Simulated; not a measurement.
# Ti: normal modes and further scans

The task, for Ti: compute the harmonic modes and trace the energy along mode 4.

Computed with an electronic-structure code (DFT r2SCAN, scalar-relativistic, plane waves, PAW, unless a step's input says otherwise).

2 further runs of the same task are left out: 2 set aside as unsound or not needed. Runs told in other sessions of the task aren't counted.

### Step 1. Starting point

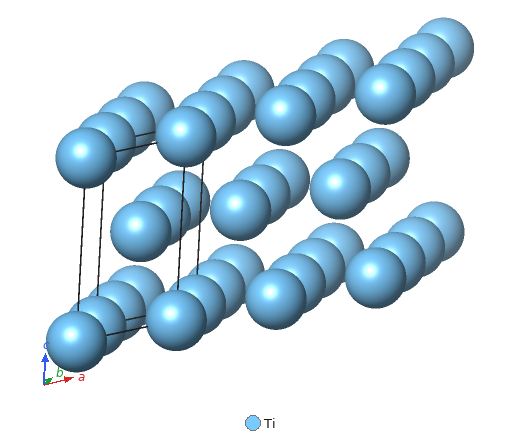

The starting structure, seen slightly off an axis (titanium blue). 3×3×1 cells are drawn. Atoms on the faces are drawn again on the opposite ones.

Coordinates:

```cif
data_structure
_symmetry_space_group_name_H-M 'Fm-3m'
_symmetry_Int_Tables_number 225
_cell_length_a 4.1103
_cell_length_b 4.1103
_cell_length_c 4.1103
_cell_angle_alpha 90.000
_cell_angle_beta 90.000
_cell_angle_gamma 90.000
_cell_volume 69.44
loop_
_atom_site_label
_atom_site_type_symbol
_atom_site_symmetry_multiplicity
_atom_site_Wyckoff_symbol
_atom_site_fract_x
_atom_site_fract_y
_atom_site_fract_z
_atom_site_occupancy
Ti1 Ti 4 a 0.00000 0.00000 0.00000 1
```

It is built from the cell relaxed beforehand with the same method (17.36 Å³/atom).

### Step 2. The undisturbed cell

Input file input.yaml:

```yaml
crystal:
  lattice:
    - [0.0, -2.0551516167, -2.0551516167]
    - [-2.0551516167, 0.0, -2.0551516167]
    - [2.0551516167, 2.0551516167, -4.1103032334]
  atoms:
    - { symbol: Ti, position: [0.5, 0.5, 0.5] }
    - { symbol: Ti, position: [0.0, 0.0, 0.0] }
basis:
  ecutwfc: 500
kpoints:
  mp_grid: { grid: [24, 24, 24] }
hamiltonian:
  xc: r2scan
scf:
  occupations: { method: gaussian, width: 0.15 }
output:
  forces: true
  stress: true
  eigenvalues: true
```

Command:

```
> dft run input.yaml --threads 2 --pin off --max-ram 5120MiB --backend cpu --events-out ev --progress --plain --runs-dir out
```

Log (excerpt; [...] marks lines left out):

```text
Warning: RAYON_NUM_THREADS=2 ignored (pool sized by the plan → 2); use --threads N
[...]
Pseudopotentials: kind: paw
Pseudopotential: Ti, paw, valence charge 12, recommended cutoff 500 eV (meta_gga), Ti.paw
Functional definition: r2SCAN
[...]
Crystal: 2 atoms, lattice volume = 34.721 Å³
Basis set: ecut = 500 eV, 893 PW (Γ), exchange–correlation on 96×96×160 points (64 copies of the dense FFT grid, shifted against one another)
Bands: 16, of which v1, the nominal top of the filled ones, is band 12 counted from 1 (11 counted from 0)
Symmetry: 24 space group operations
Space group: Fm-3m (ITA 225), of the structure as read, at distance tolerance 3.3e-5 Å
k-points: 1313 of 13824
[...]
SCF iter   1: F=—  HF=-5008.579415 eV  |F-HF|=—  |Δ(HF+E_count)|=         —  Δρ=1.57e-2  dr2=7.97e-2  dr2_τ=1.61e-2  ethr=1.77e-3  ⟨swp⟩=3.3  Hψ=87867  notcnv=0
[...]
SCF iter   6: F=-5008.614928 eV  HF=-5008.614928 eV  |F-HF|=2.11e-9  |Δ(HF+E_count)|=   9.92e-9  Δρ=3.12e-6  dr2=3.51e-9  dr2_τ=1.05e-10  ethr=8.81e-11  ⟨swp⟩=1.8  Hψ=65630  notcnv=0
the search or the solves at the SCF's close seem to have found levels that the self-consistency loop had missed (the run counts 2). By its estimate they hold under 1e-12 electrons; where the run keeps them, the occupations were computed again with them
[...]
SCF converged after 6 iterations
Free energy (F): -5008.614928 eV
[...]
E sigma→0 (E₀):  -5008.597376 eV
Entropy (-TS):   -0.035104 eV (-17.552 meV/atom)
Fermi energy:    13.253122 eV
[...]
--- Forces (eV/Å), atoms counted from 1 ---
  atom   1  Ti     0.00000000     0.00000000     0.00000000
  atom   2  Ti     0.00000000     0.00000000    -0.00000000
[...]
--- Stress (GPa, compression-positive) ---
        0.037827       0.001582      -0.001582
        0.001582       0.037827      -0.001582
       -0.001582      -0.001582       0.037827
  P = ⅓ Tr σ = 0.0378 GPa (0.378 kbar)
--- Band table (eV; the first three rows and the last of 1313) ---
  k-point 0: bands = ["-45.8140", "-45.6857", "-21.3030", "-20.6943", "-20.6943", "-20.6062", "-20.6061", "-20.6061", "6.7550", "10.5449", "13.7096", "14.1794", "14.1794", "14.2498", "14.2499", "14.2499"]
[...]
```

Run time: 21 s. Hardware: 2 threads of Intel Xeon 6975P-C (Granite Rapids), shared host; peak memory 1.1 GiB.

The cell is repeated 2 times, 2 atoms in all. The reference gives a free energy of -5008.6149 eV, pressure 0.04 GPa, largest force 0.000 eV/Å and gap on the mesh none (metal).

### Step 3. Normal modes

input.yaml, as its differences from that of step 2:

```diff
@@ -17,4 +17,8 @@
 output:
-  forces: true
-  stress: true
   eigenvalues: true
+phonons:
+  method: fd
+  supercell: [1, 1, 1]
+  amplitude: 0.02
+  eigenvectors: true
+  dielectric: false
```

Command:

```
> dft run input.yaml --threads 2 --pin off --max-ram 5120MiB --backend cpu --events-out ev --progress --plain --runs-dir out
```

Log (excerpt; [...] marks lines left out):

```text
Warning: RAYON_NUM_THREADS=2 ignored (pool sized by the plan → 2); use --threads N
[...]
[... 3 set-up lines as earlier in the session ...]
[...]
Crystal: 2 atoms, lattice volume = 34.721 Å³
Basis set: ecut = 500 eV, 893 PW (Γ), exchange–correlation on 120×120×200 points (125 copies of the dense FFT grid, shifted against one another)
Bands: 16, of which v1, the nominal top of the filled ones, is band 12 counted from 1 (11 counted from 0)
[... 1 set-up line as earlier in the session ...]
k-points: 1313 of 13824
[...]
SCF iter   1: F=—  HF=-5008.579413 eV  |F-HF|=—  |Δ(HF+E_count)|=         —  Δρ=1.57e-2  dr2=7.97e-2  dr2_τ=1.61e-2  ethr=1.77e-3  ⟨swp⟩=3.3  Hψ=87867  notcnv=0
[...]
Symmetry: 2 space group operations
[...]
  atom   1  Ti     0.00000000    -0.00000000     0.00000000
  atom   2  Ti     0.00000000    -0.00000000     0.00000000
[...]
--- Band table (eV; the first three rows and the last of 1313) ---
  k-point 0: bands = ["-45.8141", "-45.6857", "-21.3031", "-20.6944", "-20.6944", "-20.6062", "-20.6062", "-20.6062", "6.7550", "10.5448", "13.7096", "14.1794", "14.1794", "14.2498", "14.2498", "14.2498"]
[...]
--- Phonons: 1 displaced member + reference (amplitude 0.02 Å, Σ member SCF iterations 9) ---
  symmetry images taken by strict's conditions (phonons.symmetry_images: auto; settled by no image being taken that strict refuses)
  ASR residual: 4.542e-5 → 0.000e0 eV/Å²; symmetrization residual: 1.554e-15 eV/Å²
  largest component of a force at the reference: 1.5e-29 eV/Å
  ASR residual per site (eV/Å²): 4.54e-5 4.54e-5
  Γ frequencies (cm⁻¹): 0.00 0.00 0.00 103.83 103.83 151.39
  density of states and harmonic sums: on the 25×25×13 q-mesh, interpolated from the force constants of a 1×1×1 supercell (no non-analytic term)
  largest difference from the sums on the solved wave vectors: F 6.69e-1 eV, S 9.27e-4 and C_V 2.58e-4 eV/K
[...]
```

Wall time 2.1 min (2 threads of Intel Xeon 6975P-C (Granite Rapids), shared host); peak memory 3.2 GiB.

The modes, lowest first (cm⁻¹, without the LO–TO term): 1: 0, 2: 0, 3: 0, 4: 104, 5: 104, 6: 151. The cell doubles the primitive one, so its zone centre also holds the primitive cell's point q = (0, 0, 1/2). Three modes near zero are the rigid translations.

### Step 4. Next: a frozen normal mode

Mode 4 of the phonon run on this cell, counted from the lowest, is frozen in: each atom moves by x times its row below, so x is the largest displacement.

```
atom      ux      uy      uz
 Ti1   0.817  -0.408   0.408
 Ti2  -0.817   0.408  -0.408
```

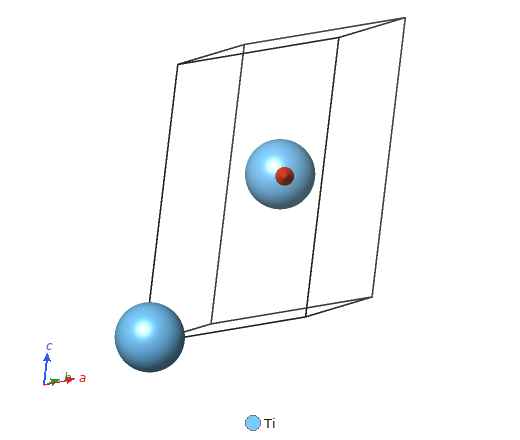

The mode's pattern as arrows, enlarged. Each atom of the cell is drawn once.

### Step 5. Point x = -0.120 Å

Input file input.yaml:

```yaml
crystal:
  lattice:
    - [0.0, -2.0551516167, -2.0551516167]
    - [-2.0551516167, 0.0, -2.0551516167]
    - [2.0551516167, 2.0551516167, -4.1103032334]
  atoms:
    - { symbol: Ti, position: [0.4761624425, 0.547675115, 0.5] }
    - { symbol: Ti, position: [0.0238375575, -0.047675115, 0.0] }
basis:
  ecutwfc: 500
kpoints:
  mp_grid: { grid: [24, 24, 24] }
hamiltonian:
  xc: r2scan
scf:
  occupations: { method: gaussian, width: 0.15 }
output:
  forces: true
  stress: true
  eigenvalues: true
```

Command:

```
> dft run input.yaml --threads 2 --pin off --max-ram 5120MiB --backend cpu --events-out ev --progress --plain --runs-dir out
```

Log (excerpt; [...] marks lines left out):

```text
Warning: RAYON_NUM_THREADS=2 ignored (pool sized by the plan → 2); use --threads N
[...]
[... 3 set-up lines as earlier in the session ...]
[...]
Crystal: 2 atoms, lattice volume = 34.721 Å³
Basis set: ecut = 500 eV, 893 PW (Γ), exchange–correlation on 96×96×160 points (64 copies of the dense FFT grid, shifted against one another)
Bands: 16, of which v1, the nominal top of the filled ones, is band 12 counted from 1 (11 counted from 0)
Symmetry: 4 space group operations
Space group: C2/m (ITA 12), of the structure as read, at distance tolerance 3.3e-5 Å
k-points: 3614 of 13824
[...]
SCF iter   1: F=—  HF=-5008.550051 eV  |F-HF|=—  |Δ(HF+E_count)|=         —  Δρ=1.53e-2  dr2=7.36e-2  dr2_τ=1.60e-2  ethr=1.77e-3  ⟨swp⟩=3.3  Hψ=243502  notcnv=0
[...]
SCF iter   7: F=-5008.588483 eV  HF=-5008.588483 eV  |F-HF|=5.51e-9  |Δ(HF+E_count)|=   2.14e-7  Δρ=8.25e-6  dr2=2.49e-8  dr2_τ=9.36e-10  ethr=4.17e-10  ⟨swp⟩=5.0  Hψ=234990  notcnv=0
[...]
SCF converged after 7 iterations
Free energy (F): -5008.588483 eV
[...]
E sigma→0 (E₀):  -5008.570512 eV
Entropy (-TS):   -0.035942 eV (-17.971 meV/atom)
Fermi energy:    13.239039 eV
[...]
--- Forces (eV/Å), atoms counted from 1 ---
  atom   1  Ti     0.16381889    -0.09817720     0.09817720
  atom   2  Ti    -0.16381889     0.09817720    -0.09817720
[...]
--- Stress (GPa, compression-positive) ---
       -0.436808      -0.409477       0.409477
       -0.409475      -0.090425      -0.052829
        0.409475      -0.052829      -0.090425
  P = ⅓ Tr σ = -0.2059 GPa (-2.059 kbar)
--- Band table (eV; the first three rows and the last of 3614) ---
  k-point 0: bands = ["-45.8105", "-45.6768", "-21.3115", "-20.6914", "-20.6847", "-20.6067", "-20.6064", "-20.5848", "6.7629", "10.5726", "13.7222", "14.1650", "14.1920", "14.2367", "14.3000", "14.3357"]
[...]
```

Run time: 52 s. Hardware: 2 threads of Intel Xeon 6975P-C (Granite Rapids), shared host; peak memory 2.2 GiB.

### Step 6. Point x = 0.090 Å

input.yaml, as its differences from that of step 5:

```diff
@@ -6,4 +6,4 @@
   atoms:
-    - { symbol: Ti, position: [0.4761624425, 0.547675115, 0.5] }
-    - { symbol: Ti, position: [0.0238375575, -0.047675115, 0.0] }
+    - { symbol: Ti, position: [0.5178781681, 0.4642436637, 0.5] }
+    - { symbol: Ti, position: [-0.0178781681, 0.0357563363, 0.0] }
 basis:
```

Command:

```
> dft run input.yaml --threads 2 --pin off --max-ram 5120MiB --backend cpu --events-out ev --progress --plain --runs-dir out
```

Log (excerpt; [...] marks lines left out):

```text
Warning: RAYON_NUM_THREADS=2 ignored (pool sized by the plan → 2); use --threads N
[...]
[... 3 set-up lines as earlier in the session ...]
[...]
Crystal: 2 atoms, lattice volume = 34.721 Å³
Basis set: ecut = 500 eV, 893 PW (Γ), exchange–correlation on 96×96×160 points (64 copies of the dense FFT grid, shifted against one another)
Bands: 16, of which v1, the nominal top of the filled ones, is band 12 counted from 1 (11 counted from 0)
[... 2 set-up lines as earlier in the session ...]
k-points: 3614 of 13824
[...]
SCF iter   1: F=—  HF=-5008.562605 eV  |F-HF|=—  |Δ(HF+E_count)|=         —  Δρ=1.54e-2  dr2=7.59e-2  dr2_τ=1.60e-2  ethr=1.77e-3  ⟨swp⟩=3.3  Hψ=243196  notcnv=0
[...]
SCF iter   7: F=-5008.599846 eV  HF=-5008.599846 eV  |F-HF|=5.16e-9  |Δ(HF+E_count)|=   1.23e-7  Δρ=7.88e-6  dr2=2.24e-8  dr2_τ=6.02e-10  ethr=4.17e-10  ⟨swp⟩=5.0  Hψ=234539  notcnv=0
[...]
SCF converged after 7 iterations
Free energy (F): -5008.599846 eV
[...]
E sigma→0 (E₀):  -5008.582039 eV
Entropy (-TS):   -0.035613 eV (-17.807 meV/atom)
Fermi energy:    13.244966 eV
[...]
--- Forces (eV/Å), atoms counted from 1 ---
  atom   1  Ti    -0.12984511     0.07153199    -0.07153199
  atom   2  Ti     0.12984511    -0.07153199     0.07153199
[...]
--- Stress (GPa, compression-positive) ---
       -0.237570      -0.226939       0.226939
       -0.226938      -0.040353      -0.035918
        0.226938      -0.035918      -0.040353
  P = ⅓ Tr σ = -0.1061 GPa (-1.061 kbar)
--- Band table (eV; the first three rows and the last of 3614) ---
  k-point 0: bands = ["-45.8119", "-45.6805", "-21.3075", "-20.6926", "-20.6888", "-20.6063", "-20.6062", "-20.5939", "6.7596", "10.5605", "13.7169", "14.1865", "14.2022", "14.2120", "14.2787", "14.3000"]
[...]
```

Run time: 52 s. Hardware: 2 threads of Intel Xeon 6975P-C (Granite Rapids), shared host; peak memory 2.2 GiB.

### Step 7. Point x = -0.060 Å

input.yaml, as its differences from that of step 6:

```diff
@@ -6,4 +6,4 @@
   atoms:
-    - { symbol: Ti, position: [0.5178781681, 0.4642436637, 0.5] }
-    - { symbol: Ti, position: [-0.0178781681, 0.0357563363, 0.0] }
+    - { symbol: Ti, position: [0.4880812212, 0.5238375575, 0.5] }
+    - { symbol: Ti, position: [0.0119187788, -0.0238375575, 0.0] }
 basis:
```

Command:

```
> dft run input.yaml --threads 2 --pin off --max-ram 5120MiB --backend cpu --events-out ev --progress --plain --runs-dir out
```

Log (excerpt; [...] marks lines left out):

```text
[...]
SCF converged after 7 iterations
Free energy (F): -5008.608152 eV
[...]
E sigma→0 (E₀):  -5008.590490 eV
Entropy (-TS):   -0.035325 eV (-17.663 meV/atom)
Fermi energy:    13.249358 eV
[...]
--- Forces (eV/Å), atoms counted from 1 ---
  atom   1  Ti     0.08993639    -0.04714077     0.04714077
  atom   2  Ti    -0.08993639     0.04714077    -0.04714077
[...]
--- Stress (GPa, compression-positive) ---
       -0.088395      -0.098324       0.098324
       -0.098324       0.001327      -0.019263
        0.098324      -0.019263       0.001327
  P = ⅓ Tr σ = -0.0286 GPa (-0.286 kbar)
--- Band table (eV; the first three rows and the last of 3614) ---
  k-point 0: bands = ["-45.8131", "-45.6834", "-21.3050", "-20.6936", "-20.6919", "-20.6062", "-20.6062", "-20.6007", "6.7571", "10.5518", "13.7129", "14.1825", "14.1940", "14.2287", "14.2628", "14.2727"]
[...]
```

Run time: 54 s. Hardware: 2 threads of Intel Xeon 6975P-C (Granite Rapids), shared host; peak memory 2.2 GiB.

### Step 8. Point x = 0.030 Å

input.yaml, as its differences from that of step 7:

```diff
@@ -6,4 +6,4 @@
   atoms:
-    - { symbol: Ti, position: [0.4880812212, 0.5238375575, 0.5] }
-    - { symbol: Ti, position: [0.0119187788, -0.0238375575, 0.0] }
+    - { symbol: Ti, position: [0.5059593894, 0.4880812212, 0.5] }
+    - { symbol: Ti, position: [-0.0059593894, 0.0119187788, 0.0] }
 basis:
```

Command:

```
> dft run input.yaml --threads 2 --pin off --max-ram 5120MiB --backend cpu --events-out ev --progress --plain --runs-dir out
```

Log (excerpt; [...] marks lines left out):

```text
Warning: RAYON_NUM_THREADS=2 ignored (pool sized by the plan → 2); use --threads N
[...]
[... 3 set-up lines as earlier in the session ...]
[...]
Crystal: 2 atoms, lattice volume = 34.721 Å³
Basis set: ecut = 500 eV, 893 PW (Γ), exchange–correlation on 96×96×160 points (64 copies of the dense FFT grid, shifted against one another)
Bands: 16, of which v1, the nominal top of the filled ones, is band 12 counted from 1 (11 counted from 0)
[... 2 set-up lines as earlier in the session ...]
k-points: 3614 of 13824
[...]
SCF iter   1: F=—  HF=-5008.577507 eV  |F-HF|=—  |Δ(HF+E_count)|=         —  Δρ=1.57e-2  dr2=7.92e-2  dr2_τ=1.60e-2  ethr=1.77e-3  ⟨swp⟩=3.3  Hψ=242993  notcnv=0
[...]
SCF iter   7: F=-5008.613223 eV  HF=-5008.613223 eV  |F-HF|=1.31e-9  |Δ(HF+E_count)|=   6.09e-8  Δρ=2.42e-6  dr2=2.08e-9  dr2_τ=7.02e-11  ethr=3.45e-10  ⟨swp⟩=2.2  Hψ=205992  notcnv=0
[...]
SCF converged after 7 iterations
Free energy (F): -5008.613223 eV
[...]
E sigma→0 (E₀):  -5008.595645 eV
Entropy (-TS):   -0.035156 eV (-17.578 meV/atom)
Fermi energy:    13.252160 eV
[...]
--- Forces (eV/Å), atoms counted from 1 ---
  atom   1  Ti    -0.04614518     0.02330198    -0.02330198
  atom   2  Ti     0.04614518    -0.02330198     0.02330198
[...]
--- Stress (GPa, compression-positive) ---
        0.005728      -0.023062       0.023062
       -0.023062       0.028450      -0.006417
        0.023062      -0.006417       0.028450
  P = ⅓ Tr σ = 0.0209 GPa (0.209 kbar)
--- Band table (eV; the first three rows and the last of 3614) ---
  k-point 0: bands = ["-45.8138", "-45.6851", "-21.3035", "-20.6941", "-20.6937", "-20.6062", "-20.6062", "-20.6048", "6.7556", "10.5466", "13.7104", "14.1802", "14.1831", "14.2445", "14.2531", "14.2557"]
[...]
```

Run time: 54 s. Hardware: 2 threads of Intel Xeon 6975P-C (Granite Rapids), shared host; peak memory 2.3 GiB.

### Step 9. x = 0.105 Å

input.yaml, as its differences from that of step 8:

```diff
@@ -6,4 +6,4 @@
   atoms:
-    - { symbol: Ti, position: [0.5059593894, 0.4880812212, 0.5] }
-    - { symbol: Ti, position: [-0.0059593894, 0.0119187788, 0.0] }
+    - { symbol: Ti, position: [0.5208578628, 0.4582842744, 0.5] }
+    - { symbol: Ti, position: [-0.0208578628, 0.0417157256, 0.0] }
 basis:
@@ -20 +20,5 @@
   eigenvalues: true
+  write_density: true
+  write_potential: true
+  elf: true
+  volumetric_format: npy
```

Command:

```
> dft run input.yaml --threads 2 --pin off --max-ram 5120MiB --backend cpu --events-out ev --progress --plain --runs-dir out
```

Log (excerpt; [...] marks lines left out):

```text
[...]
SCF converged after 7 iterations
Free energy (F): -5008.594536 eV
[...]
E sigma→0 (E₀):  -5008.576646 eV
Entropy (-TS):   -0.035780 eV (-17.890 meV/atom)
Fermi energy:    13.242196 eV
[...]
--- Forces (eV/Å), atoms counted from 1 ---
  atom   1  Ti    -0.14756726     0.08450099    -0.08450099
  atom   2  Ti     0.14756726    -0.08450099     0.08450099
[...]
--- Stress (GPa, compression-positive) ---
       -0.331119      -0.311615       0.311615
       -0.311615      -0.064994      -0.044336
        0.311615      -0.044336      -0.064994
  P = ⅓ Tr σ = -0.1537 GPa (-1.537 kbar)
--- Band table (eV; the first three rows and the last of 3614) ---
  k-point 0: bands = ["-45.8112", "-45.6787", "-21.3093", "-20.6920", "-20.6869", "-20.6065", "-20.6063", "-20.5897", "6.7612", "10.5661", "13.7194", "14.1850", "14.1890", "14.2236", "14.2887", "14.3170"]
[...]
```

Wall time 67 s (2 threads of Intel Xeon 6975P-C (Granite Rapids), shared host); peak memory 2.3 GiB.

The maps below are laid out on this run's own conventional cell (a, b, c = 5.034, 2.906, 5.034 Å).

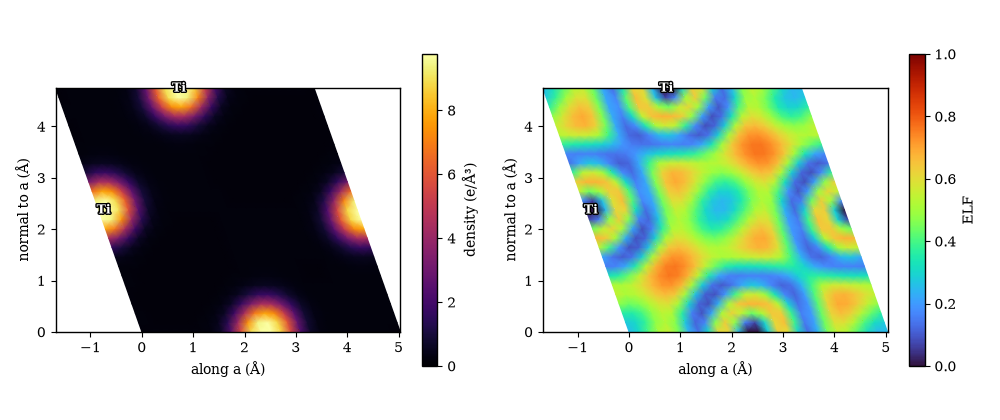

Density (left) and ELF (right) in a lattice plane of the grid's cell (edges 5.03 and 5.03 Å, at 0.500 of the third edge), which holds Ti. Only atoms in the plane are labelled. Both are smooth fields of the valence electrons: close to the nuclei they are not physical.

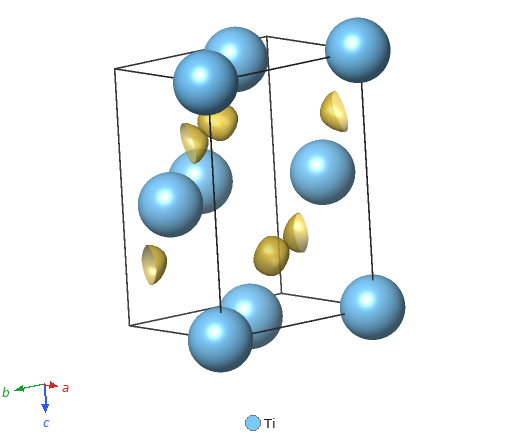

Surface of ELF = 0.70, drawn in one cell.

Maxima of ELF outside the ion cores: 0.76 between the atoms, 2.0 Å from Ti.

(Part 1 of 2 ends here.)
